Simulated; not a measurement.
# Structure of CuSe₂O₅

CuSe₂O₅, monoclinic, space group C2/c (No. 15), with a = 12.205 Å, b = 5.083 Å, c = 7.779 Å and β = 111.5°. The picture shows the structure after relaxing cell and atoms with PBE with D4 dispersion.

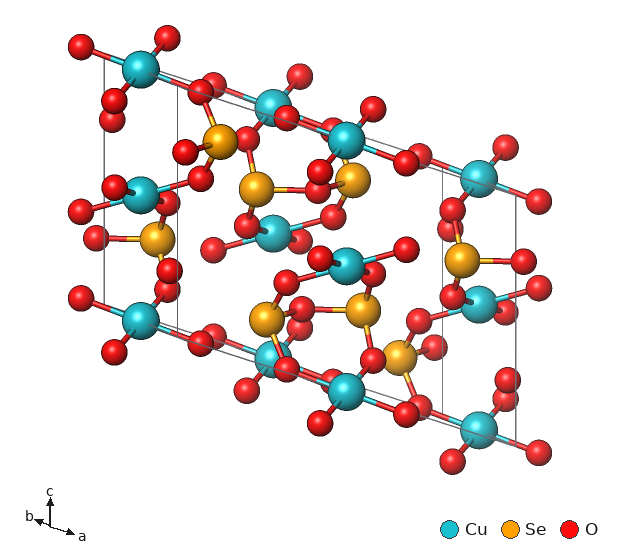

The frame is the conventional cell. Atoms beyond the cell are drawn where they complete the neighbours of those inside.

Around each Cu lie four O, in a flat square, 1.95 Å away. Around each Se lie three O, two at 1.69–1.71 Å and one at 1.85 Å. The bonds drawn link the atoms into chains.

With 4 formula units in a cell of 448.9 Å³ the density is 4.46 g/cm³.

Cost of the run (cell relaxation, PBE+D4, spin-polarised, CuSe2O5, 16 atoms, k-mesh 6×6×4, cutoff 420 eV): 7.6 min of wall time on 4 threads of AMD EPYC 9R45 (Zen 5), shared host.
